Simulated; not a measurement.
## Single-point calculation of Ni6H

The run: single-point calculation of Ni6H (slab, 7 atoms in the cell). Method and program: DFT, PBEsol, plane waves, PAW, spin-polarised.

The structure derives from an entry of the Crystallography Open Database. Figures and captions count atoms from 1; the log counts them from 0 in places.

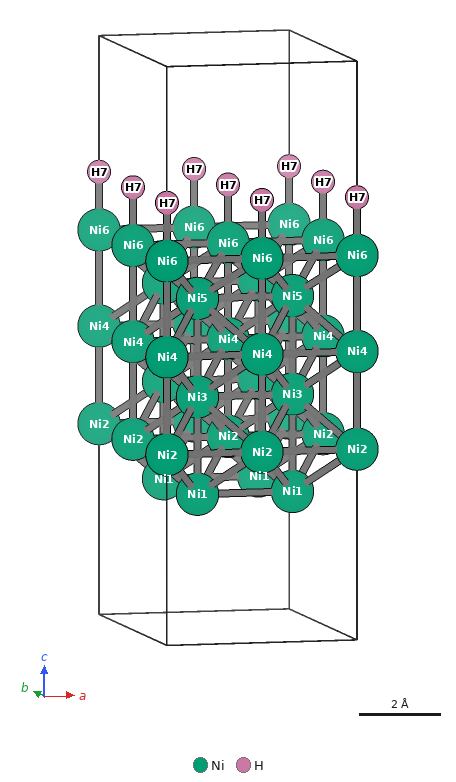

The structure (ball-and-stick view of the 2 × 2 repeat of the cell, with the vacuum cut short, seen slightly off an axis; atoms are numbered from 1 in the order of the input). An atom can appear more than once, as a periodic image. Near neighbours in the periodic cell (some may lie outside the picture): Ni has 7 Ni at 2.45 Å; Ni has 11 Ni at 2.42 to 2.47 Å; Ni has 12 Ni at 2.42 to 2.47 Å; Ni has 1 H at 1.46 Å and 7 Ni at 2.42 to 2.45 Å; H has 1 Ni at 1.46 Å.

### The input
```yaml
crystal:
  lattice:
    - [2.4488173384, 0.0, 0.0]
    - [0.0, 3.4631506917, 0.0]
    - [0.0, 0.0, 25.1220433459]
  atoms:
    - { symbol: Ni, position: [0.5, 0.5, 0.3383482737], spin: 0.88 }
    - { symbol: Ni, position: [0.0, 0.0, 0.3870866925], spin: 0.76 }
    - { symbol: Ni, position: [0.5, 0.5, 0.4358251113], spin: 0.76 }
    - { symbol: Ni, position: [0.0, 0.0, 0.4848271319], spin: 0.76 }
    - { symbol: Ni, position: [0.5, 0.5, 0.5343433293], spin: 0.76 }
    - { symbol: Ni, position: [0.0, 0.0, 0.5810275566], spin: 0.88 }
    - { symbol: H, position: [0.0, 0.0, 0.6392710755], spin: 1.0 }
basis:
  ecutwfc: 420
  xc_grid: 1
kpoints:
  mp_grid: { grid: [12, 8, 1] }
hamiltonian:
  xc: pbesol
scf:
  occupations: { method: gaussian, width: 0.1 }
  lower_state_search: light
output:
  forces: true
  eigenvalues: true
magnetization:
  spin_polarized: true
efield:
  axis: 3
  dipole_correction: true
  ramp_width: 0.04
```

Command:
```bash
dft run input.yaml --threads 2 --pin off --max-ram 5120MiB --backend cpu --events-out ev --progress --plain --runs-dir out
```

### What the program printed
```
Engine: dft, aarch64-unknown-linux-gnu
Pseudopotentials: kind: paw
Pseudopotential: Ni, paw, valence charge 18, recommended cutoff 420 eV (normal), Ni.paw
Pseudopotential: H, paw, valence charge 1, recommended cutoff 420 eV (normal), H.paw
Functional definition: PBEsol
  exchange = pbesol_x
  correlation = pbesol_c
Crystal: 7 atoms, lattice volume = 213.051 Å³
Basis set: ecut = 420 eV, 4117 PW (Γ)
Bands: 69, of which v1, the nominal top of the filled ones, is band 55 counted from 1 (54 counted from 0)
Symmetry: 4 space group operations
k-points: 35 of 96
Non-local potential: Ni, projectors of the file, l = 0: 3, l = 1: 2, l = 2: 3, l = 3: 1
Non-local potential: H, projectors of the file, l = 0: 2, l = 1: 1
PAW form: soft (Blöchl's): semilocal exchange-correlation on the pseudo side does not see the compensation charge
PAW frozen core: Ni, regenerated for the run's functional, and the local potential with it (the file was generated under x = pbe(κ = 0.804, μ = 0.2195149727645171), c = pbe(β = 0.06672455060314922))
PAW one-centre angular grid: Ni, 590 points (default); XC on 64 Gauss nodes
PAW one-centre angular grid: H, 110 points (default); XC on 64 Gauss nodes
Initial density: superposition of atomic densities (neutral atoms: chi_scale 0, normalization atom)
Starting moments: Σ|m| = 5.8 μB on 7 of 7 sites
Initial wavefunctions: pseudopotential atomic-orbital guess
Functional: x = pbesol(κ = 0.804, μ = 0.12345679012345678), c = pbesol(β = 0.046)
SCF iter   1: F=—  HF=-34836.886928 eV  |F-HF|=—  |Δ(HF+E_count)|=         —  Δρ=4.15e-2 (↑2.87e-2 ↓4.15e-2)  dr2=6.95e0  dr2_m=1.31e0  M=4.984 μB ∫|m|=5.236 μB  β_m=1.00  ethr=3.10e-3  p=-0.000 e·Å  D=-7.05e-6 V/Å  ΔV_dip=0.00 eV  dr2_dipole=7.66e-1  V_vac-E_F(+/−)=7.27/7.27 eV  ⟨swp⟩=12.2  Hψ=26543  notcnv=0  defer=92
Mixer restart at iter 1: flushing history
efield: sawtooth ramp at fractional position 0.9688 (placed from the atoms, in the widest stretch of the axis that holds none; the zero of the levels goes with the place), width 0.0400; the density the first Hamiltonian is built on has a dipole p = -0.000 e·Å; the dipole correction subtracts the counter field D = -7.05e-6 V/Å, which shifts the + side's vacuum level by +0.00 eV against the − side's; the planar-averaged density in the ramp window peaks in size at 2.7e-5 e/Å³
preconditioner: auto → LDOS  [metal: Δε(μ)=0.003 eV  Ē_g=7.731 eV  σ=0.100 eV  W_gap=0.02  n_scr=44 (ndim 8)  ℏωp=19.9 eV  f_vac=0.615  D(μ)=11.16/eV (n_scr^D=88)]
spin=Collinear: LDOS preconditioning applied to the charge; magnetization (m = ρ↑ − ρ↓) channel mixes plain (no charge-response kernel on spin).
SCF iter   2: F=—  HF=-34837.215428 eV  |F-HF|=—  |Δ(HF+E_count)|=   3.28e-1  Δρ=1.75e-2 (↑1.23e-2 ↓1.75e-2)  dr2=1.89e0  dr2_m=9.13e-2  M=4.463 μB ∫|m|=4.898 μB  β_m=0.30  ethr=3.10e-3  p=-0.020 e·Å  D=-1.73e-2 V/Å  ΔV_dip=0.43 eV  dr2_dipole=5.57e-1  V_vac-E_F(+/−)=6.59/6.16 eV  ⟨swp⟩=2.9  Hψ=8596  notcnv=0  defer=464
density mixer auto → msr1: a metal under ldos (density of states about μ 3.36 of a free-electron gas's, 44 screened modes)
SCF iter   3: F=—  HF=-34839.204650 eV  |F-HF|=—  |Δ(HF+E_count)|=    1.99e0  Δρ=1.19e-2 (↑6.44e-3 ↓1.19e-2)  dr2=4.85e-1  dr2_m=9.11e-2  M=4.357 μB ∫|m|=4.790 μB  β_m=0.48  ethr=1.73e-3  p=-0.037 e·Å  D=-3.17e-2 V/Å  ΔV_dip=0.80 eV  dr2_dipole=1.41e-1  V_vac-E_F(+/−)=6.43/5.63 eV  ⟨swp⟩=2.6  Hψ=7838  notcnv=0  defer=451
SCF iter   4: F=—  HF=-34841.677970 eV  |F-HF|=—  |Δ(HF+E_count)|=    2.47e0  Δρ=1.27e-2 (↑5.65e-3 ↓1.27e-2)  dr2=2.96e-1  dr2_m=7.83e-2  M=4.012 μB ∫|m|=4.464 μB  β_m=0.64  ethr=4.45e-4  p=-0.054 e·Å  D=-4.63e-2 V/Å  ΔV_dip=1.16 eV  dr2_dipole=3.39e-3  V_vac-E_F(+/−)=6.13/4.97 eV  ⟨swp⟩=2.4  Hψ=7463  notcnv=0  defer=456
SCF iter   5: F=—  HF=-34842.349195 eV  |F-HF|=—  |Δ(HF+E_count)|=   6.71e-1  Δρ=4.51e-3 (↑2.60e-3 ↓4.51e-3)  dr2=2.63e-2  dr2_m=2.02e-2  M=3.852 μB ∫|m|=4.288 μB  β_m=0.81  ethr=2.72e-4  p=-0.048 e·Å  D=-4.09e-2 V/Å  ΔV_dip=1.03 eV  dr2_dipole=4.63e-3  V_vac-E_F(+/−)=5.87/4.85 eV  ⟨swp⟩=2.9  Hψ=9309  notcnv=0  defer=452
SCF iter   6: F=—  HF=-34842.452229 eV  |F-HF|=—  |Δ(HF+E_count)|=   1.03e-1  Δρ=4.35e-3 (↑2.44e-3 ↓4.35e-3)  dr2=4.46e-2  dr2_m=1.01e-2  M=3.639 μB ∫|m|=4.099 μB  β_m=0.89  ethr=2.42e-5  p=-0.052 e·Å  D=-4.41e-2 V/Å  ΔV_dip=1.11 eV  dr2_dipole=1.43e-4  V_vac-E_F(+/−)=5.87/4.77 eV  ⟨swp⟩=3.4  Hψ=11483  notcnv=0  defer=440
SCF iter   7: F=—  HF=-34842.458387 eV  |F-HF|=—  |Δ(HF+E_count)|=   6.16e-3  Δρ=4.03e-3 (↑2.88e-3 ↓4.03e-3)  dr2=6.96e-2  dr2_m=1.06e-3  M=3.588 μB ∫|m|=4.078 μB  β_m=0.68  ethr=2.42e-5  p=-0.058 e·Å  D=-4.91e-2 V/Å  ΔV_dip=1.23 eV  dr2_dipole=5.75e-3  V_vac-E_F(+/−)=5.84/4.61 eV  ⟨swp⟩=2.7  Hψ=9402  notcnv=0  defer=440
SCF iter   8: F=—  HF=-34842.442609 eV  |F-HF|=—  |Δ(HF+E_count)|=   1.58e-2  Δρ=9.90e-4 (↑4.08e-4 ↓9.90e-4)  dr2=2.33e-3  dr2_m=3.42e-4  M=3.603 μB ∫|m|=4.093 μB  β_m=0.68  ethr=2.42e-5  p=-0.055 e·Å  D=-4.68e-2 V/Å  ΔV_dip=1.18 eV  dr2_dipole=7.86e-5  V_vac-E_F(+/−)=5.81/4.63 eV  ⟨swp⟩=2.1  Hψ=8637  notcnv=0  defer=440
SCF iter   9: F=—  HF=-34842.444266 eV  |F-HF|=—  |Δ(HF+E_count)|=   1.66e-3  Δρ=3.60e-4 (↑2.10e-4 ↓3.60e-4)  dr2=2.39e-4  dr2_m=8.47e-5  M=3.629 μB ∫|m|=4.113 μB  β_m=0.69  ethr=2.14e-6  p=-0.054 e·Å  D=-4.62e-2 V/Å  ΔV_dip=1.16 eV  dr2_dipole=8.03e-7  V_vac-E_F(+/−)=5.82/4.66 eV  ⟨swp⟩=2.5  Hψ=8316  notcnv=0  defer=439
SCF iter  10: F=—  HF=-34842.444259 eV  |F-HF|=—  |Δ(HF+E_count)|=   7.16e-6  Δρ=2.21e-4 (↑1.39e-4 ↓2.21e-4)  dr2=1.36e-4  dr2_m=1.63e-5  M=3.626 μB ∫|m|=4.112 μB  β_m=0.76  ethr=2.19e-7  p=-0.055 e·Å  D=-4.63e-2 V/Å  ΔV_dip=1.16 eV  dr2_dipole=3.06e-6  V_vac-E_F(+/−)=5.81/4.65 eV  ⟨swp⟩=2.6  Hψ=8345  notcnv=0  defer=439
SCF iter  11: F=—  HF=-34842.444308 eV  |F-HF|=—  |Δ(HF+E_count)|=   4.91e-5  Δρ=1.48e-4 (↑8.18e-5 ↓1.48e-4)  dr2=5.22e-5  dr2_m=8.89e-6  M=3.627 μB ∫|m|=4.114 μB  β_m=0.67  ethr=1.25e-7  p=-0.055 e·Å  D=-4.64e-2 V/Å  ΔV_dip=1.17 eV  dr2_dipole=2.24e-7  V_vac-E_F(+/−)=5.82/4.65 eV  ⟨swp⟩=2.4  Hψ=8540  notcnv=0  defer=439
SCF iter  12: F=—  HF=-34842.444300 eV  |F-HF|=—  |Δ(HF+E_count)|=   7.85e-6  Δρ=3.93e-5 (↑2.83e-5 ↓3.93e-5)  dr2=2.50e-6  dr2_m=1.76e-6  M=3.627 μB ∫|m|=4.116 μB  β_m=0.82  ethr=4.79e-8  p=-0.055 e·Å  D=-4.65e-2 V/Å  ΔV_dip=1.17 eV  dr2_dipole=2.60e-7  V_vac-E_F(+/−)=5.82/4.65 eV  ⟨swp⟩=2.0  Hψ=6822  notcnv=0  defer=439
SCF iter  13: F=—  HF=-34842.444301 eV  |F-HF|=—  |Δ(HF+E_count)|=   1.24e-6  Δρ=2.73e-5 (↑1.84e-5 ↓2.73e-5)  dr2=2.24e-6  dr2_m=2.59e-7  M=3.627 μB ∫|m|=4.116 μB  β_m=0.71  ethr=2.29e-9  p=-0.055 e·Å  D=-4.65e-2 V/Å  ΔV_dip=1.17 eV  dr2_dipole=6.10e-9  V_vac-E_F(+/−)=5.82/4.65 eV  ⟨swp⟩=3.1  Hψ=9938  notcnv=0  defer=440
SCF iter  14: F=—  HF=-34842.444301 eV  |F-HF|=—  |Δ(HF+E_count)|=   3.75e-8  Δρ=2.09e-5 (↑1.20e-5 ↓2.09e-5)  dr2=1.25e-6  dr2_m=6.19e-8  M=3.627 μB ∫|m|=4.116 μB  β_m=0.57  ethr=2.06e-9  p=-0.055 e·Å  D=-4.65e-2 V/Å  ΔV_dip=1.17 eV  dr2_dipole=5.42e-10  V_vac-E_F(+/−)=5.82/4.65 eV  ⟨swp⟩=2.1  Hψ=8206  notcnv=0  defer=440
SCF iter  15: F=—  HF=-34842.444301 eV  |F-HF|=—  |Δ(HF+E_count)|=   1.80e-7  Δρ=3.98e-6 (↑3.37e-6 ↓3.98e-6)  dr2=5.92e-8  dr2_m=3.89e-9  M=3.627 μB ∫|m|=4.116 μB  β_m=0.56  ethr=1.15e-9  p=-0.055 e·Å  D=-4.65e-2 V/Å  ΔV_dip=1.17 eV  dr2_dipole=1.37e-11  V_vac-E_F(+/−)=5.82/4.65 eV  ⟨swp⟩=2.1  Hψ=6750  notcnv=0  defer=440
SCF iter  16: F=—  HF=-34842.444301 eV  |F-HF|=—  |Δ(HF+E_count)|=   2.95e-9  Δρ=4.73e-6 (↑1.50e-6 ↓4.73e-6)  dr2=1.91e-7  dr2_m=6.33e-9  M=3.627 μB ∫|m|=4.116 μB  β_m=0.77  ethr=5.43e-11  p=-0.055 e·Å  D=-4.65e-2 V/Å  ΔV_dip=1.17 eV  dr2_dipole=4.00e-8  V_vac-E_F(+/−)=5.82/4.65 eV  ⟨swp⟩=2.2  Hψ=7779  notcnv=0  defer=440
SCF iter  17: F=-34842.444301 eV  HF=-34842.444301 eV  |F-HF|=1.25e-8  |Δ(HF+E_count)|=  7.06e-10  Δρ=1.76e-6 (↑8.84e-7 ↓1.76e-6)  dr2=1.27e-8  dr2_m=5.36e-10  M=3.627 μB ∫|m|=4.116 μB  ethr=5.43e-11  p=-0.055 e·Å  D=-4.65e-2 V/Å  ΔV_dip=1.17 eV  dr2_dipole=1.37e-9  V_vac-E_F(+/−)=5.82/4.65 eV  ⟨swp⟩=14.7  Hψ=23999  notcnv=0
SCF 1 converged in 17 iterations: F = -34842.444301 eV  dr2 = 1.27e-8
  greatest PAW one-centre occupation: 1.002 electrons in one spin orbital (limit 2), on the Ni atom at site 0 (counted from 0), in its partial waves of l = 1
```

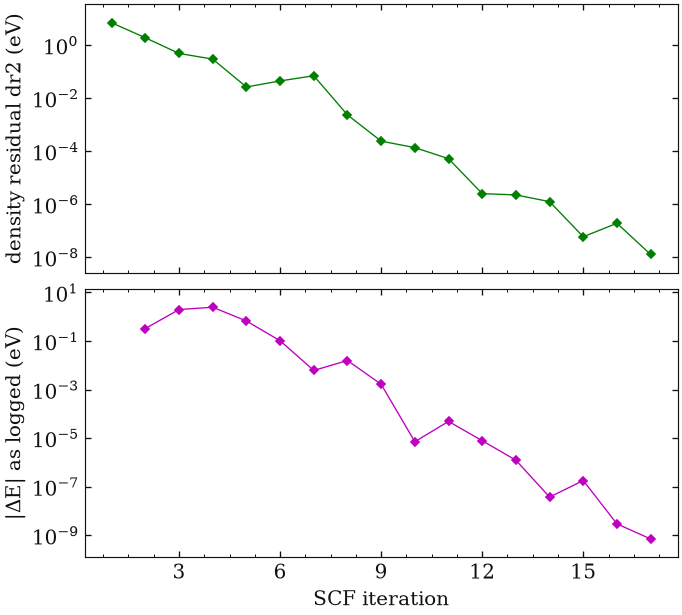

Convergence of the self-consistent field: density residual dr2 and size of the energy change against the SCF iteration. The residual comes down, with one marked jump up, by a factor of about 3, at step 16.

```
SCF converged after 17 iterations
Magnetization: 3.6271 μB (56.3135 up, 52.6865 down)
Absolute magnetization: 4.1203 μB (∫|ρ↑−ρ↓|, with the PAW one-centre terms)
Spin contamination: 0.0487 ħ² per cell (⟨S²⟩ above its minimum at these occupations)
Per-site moments (μB) at R_I (Å): [(0.7942452267101829, 1.0101371520900002), (0.694766975598469, 1.0101371520900002), (0.7046251179453278, 1.0101371520900002), (0.5845505423823977, 0.996909886173049), (0.6621863225104812, 0.9996635223062966), (0.3287361468845967, 0.6035684351497108), (-0.016624225961418625, 0.6035684351497108)]
Free energy (F): -34842.444301 eV
Harris-Foulkes:  -34842.444301 eV  (|F-HF|=1.25e-8)
Internal energy: -34842.387278 eV  (E = F + TS)
E sigma→0 (E₀):  -34842.415790 eV
Entropy (-TS):   -0.057023 eV (-8.146 meV/atom)
Fermi energy:    1.956146 eV
Dipole field:    D = -0.046425 V/Å  (p = -0.054661 e·Å, saw-weighted, corrected)
Work function:   Φ+ = 5.8148 eV   Φ− = 4.6485 eV
Levels:          The Fermi level and band energies are counted from a zero that moves with the ramp; work functions are not
--- Per-component energies (eV) ---
  E_band       = -3440.418738
  E_kinetic    = 1707.014228
  E_local      = -284651.336363  (includes V_loc(G=0)·N_el)
  E_nonlocal   = 3823.351791
  E_hartree    = 139745.182549
  E_xc         = -512.178336
  E_vxc        = -662.745840  (∫ρ·V_xc dr)
  E_paw        = -9571.467927  (= ΣΔE_a)
  E_vpaw       = -3143.659323  (= ΣTr[D̂ρ^β])
  E_aug_tail   = 0.002086  (compensation charges beyond the density's cutoff)
  E_efield     = 0.001269  (sawtooth field / dipole correction)
  E_vefield    = -3.420253  (∫n·V_field dr)
  E_ewald      = 114615.859691
  E_core_change = 1.183733  (= ΣΔE_core)
  E_smearing   = -0.057023  (= −TS)
  E_closure    = 0.000000  (closes the sum)
  Σ components = -34842.444301   (vs F -34842.444301, Δ=0.00e0)
--- Forces (eV/Å), atoms counted from 1 ---
  atom   1  Ni     0.00000000     0.00000000     0.75600982
  atom   2  Ni     0.00000000     0.00000000    -0.63564957
  atom   3  Ni     0.00000000     0.00000000    -0.12377671
  atom   4  Ni     0.00000000     0.00000000     0.00591803
  atom   5  Ni     0.00000000     0.00000000     0.01348912
  atom   6  Ni     0.00000000     0.00000000     0.00223572
  atom   7  H      0.00000000     0.00000000    -0.01827073
  max |Σ_I F_I| component: 4.43e-5 eV/Å
--- Band table (eV; the first three rows and the last of 70) ---
  k-point 0 ↑: bands = ["-101.5078", "-101.4055", "-101.3963", "-101.2870", "-101.0727", "-100.9822", "-62.0930", "-62.0732", "-61.9946", "-61.9551", "-61.9350", "-61.9044", "-61.8827", "-61.8820", "-61.8323", "-61.8082", "-61.7787", "-61.7501", "-61.6880", "-61.6186", "-61.5603", "-61.5037", "-61.4372", "-61.3945", "-6.9015", "-5.3182", "-3.3961", "-2.7135", "-2.3472", "-2.0503", "-1.9325", "-1.5847", "-1.4943", "-1.0756", "-1.0276", "-1.0059", "-0.6390", "-0.4813", "-0.4323", "-0.4053", "-0.3618", "-0.0605", "-0.0162", "0.3100", "0.3440", "0.3761", "0.4737", "0.6081", "0.6930", "0.7564", "0.9419", "1.0231", "1.1189", "1.2501", "1.3716", "1.3887", "1.5771", "1.7623", "3.7469", "5.4674", "6.0161", "6.8489", "7.7133", "7.8390", "7.9243", "9.1669", "9.5853", "10.9608", "11.2380"]
  k-point 1 ↑: bands = ["-101.5074", "-101.4052", "-101.3964", "-101.2873", "-101.0728", "-100.9823", "-62.0986", "-62.0684", "-61.9931", "-61.9528", "-61.9389", "-61.9056", "-61.8853", "-61.8813", "-61.8306", "-61.8074", "-61.7800", "-61.7484", "-61.6884", "-61.6183", "-61.5603", "-61.5032", "-61.4378", "-61.3947", "-6.6975", "-5.1462", "-3.3227", "-2.6944", "-2.3509", "-2.0887", "-1.9545", "-1.6842", "-1.4227", "-0.9578", "-0.9206", "-0.8406", "-0.5324", "-0.4907", "-0.4223", "-0.4000", "-0.2928", "-0.1493", "-0.0319", "0.1024", "0.2479", "0.3595", "0.6113", "0.6632", "0.6654", "0.7741", "0.9425", "1.0065", "1.1554", "1.2010", "1.3120", "1.4451", "1.5450", "1.7461", "3.7598", "4.4224", "6.0654", "6.5269", "7.0234", "7.8283", "7.9713", "8.9617", "9.7922", "9.8846", "11.2738"]
  k-point 2 ↑: bands = ["-101.5064", "-101.4045", "-101.3969", "-101.2881", "-101.0730", "-100.9824", "-62.1099", "-62.0571", "-61.9929", "-61.9465", "-61.9450", "-61.9092", "-61.8933", "-61.8793", "-61.8257", "-61.8068", "-61.7831", "-61.7440", "-61.6893", "-61.6177", "-61.5603", "-61.5020", "-61.4391", "-61.3953", "-6.1020", "-4.6598", "-3.1551", "-2.7287", "-2.4629", "-2.2178", "-1.9036", "-1.7049", "-1.2071", "-0.7861", "-0.7757", "-0.6853", "-0.4612", "-0.3570", "-0.3294", "-0.2765", "-0.1835", "-0.1171", "-0.0699", "0.0168", "0.0658", "0.2264", "0.5326", "0.5714", "0.7967", "0.9024", "0.9173", "0.9638", "1.0306", "1.2793", "1.3294", "1.4315", "1.5244", "1.7147", "2.6765", "3.7136", "4.4062", "5.6390", "7.2756", "7.8117", "8.3829", "8.8736", "9.6960", "10.1796", "10.4712"]
  k-point 34 ↓: bands = ["-100.6119", "-100.5663", "-100.5472", "-100.5178", "-100.5004", "-100.1056", "-61.2913", "-61.2829", "-61.2695", "-61.2335", "-61.2171", "-61.1861", "-61.1533", "-61.0953", "-61.0948", "-61.0948", "-61.0634", "-61.0570", "-61.0275", "-60.9927", "-60.8676", "-60.8359", "-60.6388", "-60.5993", "-2.4659", "-2.3222", "-1.5932", "-1.3924", "-1.3827", "-1.3619", "-0.6697", "-0.5743", "-0.5143", "-0.4675", "-0.4600", "-0.4330", "-0.3670", "-0.0823", "-0.0239", "0.1888", "0.3297", "0.3564", "0.4803", "0.9947", "1.1414", "1.4634", "1.5616", "1.6041", "1.7157", "2.1326", "2.1530", "2.2022", "2.2076", "2.2969", "2.9735", "3.0041", "4.1099", "5.4199", "5.4280", "8.1436", "8.1635", "8.4759", "8.4761", "8.9585", "9.0826", "10.2792", "10.3823", "10.9894", "11.6505"]
```

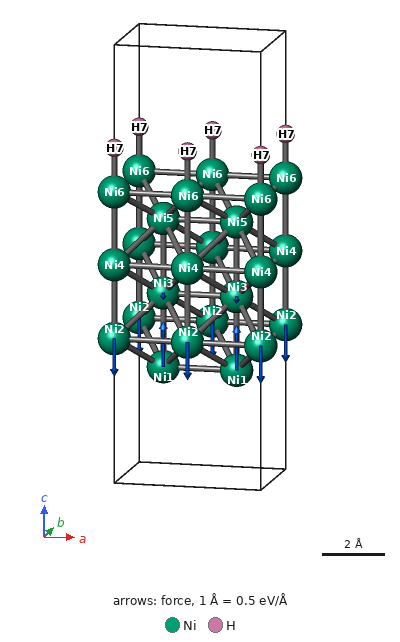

Forces on the atoms as blue arrows (ball-and-stick view of the 2 × 1 repeat of the cell, with the vacuum cut short, seen slightly off an axis; atoms are numbered from 1 in the order of the input); the smallest are left out. The largest act on Ni1 (0.76 eV/Å); Ni2 (0.64 eV/Å). The geometry is not a stationary point of this energy.

### Summary

- outcome: converged
- electrons treated: 109
- free energy: −34842.4443 eV
- Fermi energy: 1.956 eV
- gap on the k-point mesh: none (metallic)
- net moment of the cell: 3.63 μB
- integrated absolute moment: 4.12 μB
- largest force (length of the vector): 0.756 eV/Å
- hardware: 2 threads of Arm Neoverse V1, 24 GiB of memory available, shared host
- wall time: 1.7 min (CPU time 3.3 min)
- peak memory: 0.93 GiB

### Remarks

Settings chosen away from the usual ones: scf.lower_state_search set to light; basis.xc_grid set to 1.
